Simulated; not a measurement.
# GdAlGe: which moments are parallel?

GdAlGe in the tetragonal space group I4₁md. Collinear spins, LDA+U. Red arrows stand for moments up, blue ones for moments down; the arrows' direction in space is only a way to draw them. Other atoms are drawn small. Thin lines mark a cell that repeats in the calculation.

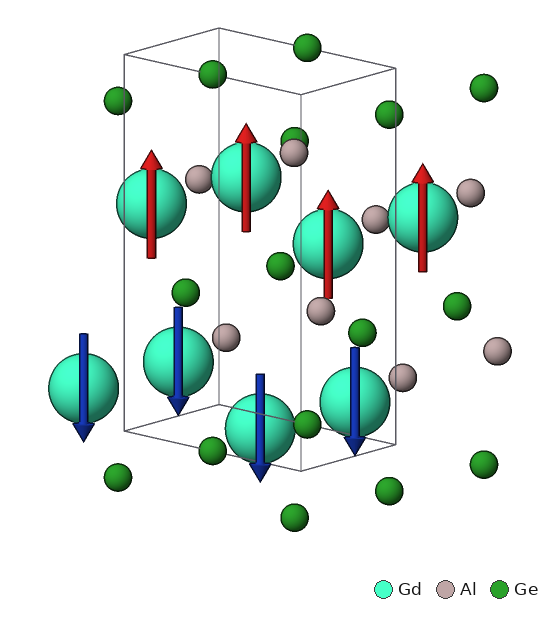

The Gd atoms carry 7.14 μB each, as the program attributes them to the atoms. Counted once each, as many moments point up as down, so the order is antiferromagnetic; the picture shows some atoms more than once. Seen from any one Gd atom, all four Gd at 4.20 Å are parallel; all four Gd at 4.23 Å are antiparallel; all four Gd at 5.93 Å are parallel. Whether this order is the lowest in energy takes runs of other orders to tell.

The run (SCF, LDA+U, spin-polarised, GdAlGe, 6 atoms, k-mesh 12×12×12, cutoff 420 eV) took 3 min on 4 threads of Intel Xeon 6975P-C (Granite Rapids), shared host.
